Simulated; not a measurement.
# Charge states of V_Li in Li₂Se

A Li vacancy (V_Li) in Li₂Se (Fm3̄m), in a supercell of 384 atoms. The total energies were computed with PBE. Zero on the horizontal axis is the valence edge.

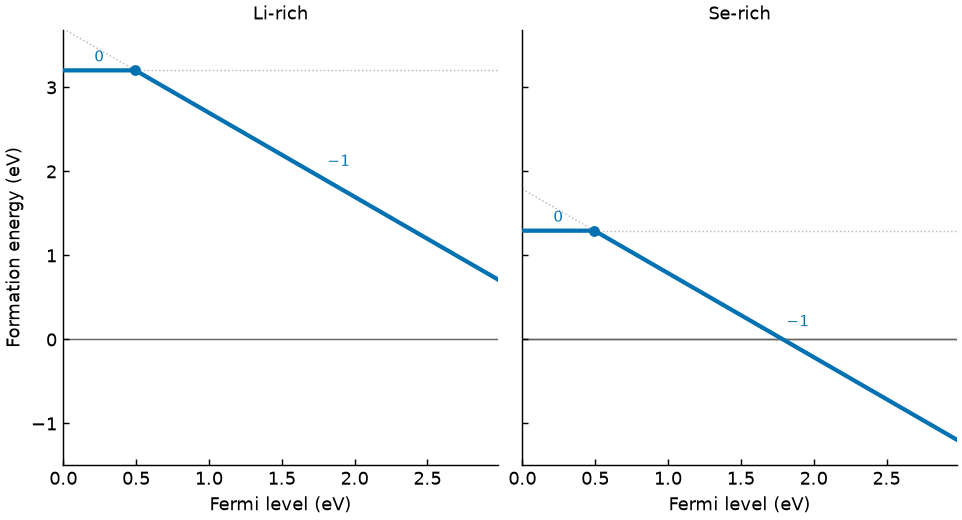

As the Fermi level rises through the gap, the lowest state goes 0 → −1. The transition level is ε(0/−1) = 0.50 eV, counted from the valence edge. Going from Li-rich to Se-rich conditions lowers all formation energies by 1.91 eV and leaves the transition levels where they are. Dotted lines continue the other charge states. Under Se-rich conditions the energy falls below zero for some positions of the Fermi level, where the crystal would take up the defect by itself. Each limit is set by that element alone; where another compound of these elements is stable, the true range is narrower. Charge states from 0 to −1 were run. The corrections for finite cell size reach 0.26 eV. PBE gives a gap of 2.98 eV, probably less than the measured one, and it can misplace deep levels by several tenths of an eV.

Wall times in the study that this comes from, which may hold more runs than are used here, on shared hosts:

| run | level | formula | atoms | charge | k-mesh | cutoff | hardware | wall time |
| --- | --- | --- | --- | --- | --- | --- | --- | --- |
| cell relaxation | PBE | Li2Se | 3 | 0 | 8×8×8 | 420 eV | 32 threads of Arm Neoverse V2 | 0.66 s |
| SCF | PBE | Li255Se128 | 383 | -1 | 1×1×1 | 420 eV | 1 × NVIDIA GB200 (shared by up to 2 runs) with 32 threads of Arm Neoverse V2 | 7 s |
| SCF | PBE, spin-polarised | Li255Se128 | 383 | 0 | 1×1×1 | 420 eV | 1 × NVIDIA GB200 (shared by up to 2 runs) with 32 threads of Arm Neoverse V2 | 16 s |
| SCF and bands | PBE | Li2Se | 48 | 0 | 2×2×2 | 420 eV | 1 × NVIDIA GB200 (shared by up to 2 runs) with 32 threads of Arm Neoverse V2 | 8 s |
| place-levels (post-processing) | PBE | Li255Se128 | 383 | 0 | – | – | 32 threads of Arm Neoverse V2 | 0.43 s |

Each time is that of one step. Some steps read the files of earlier runs, which need not all be listed here.
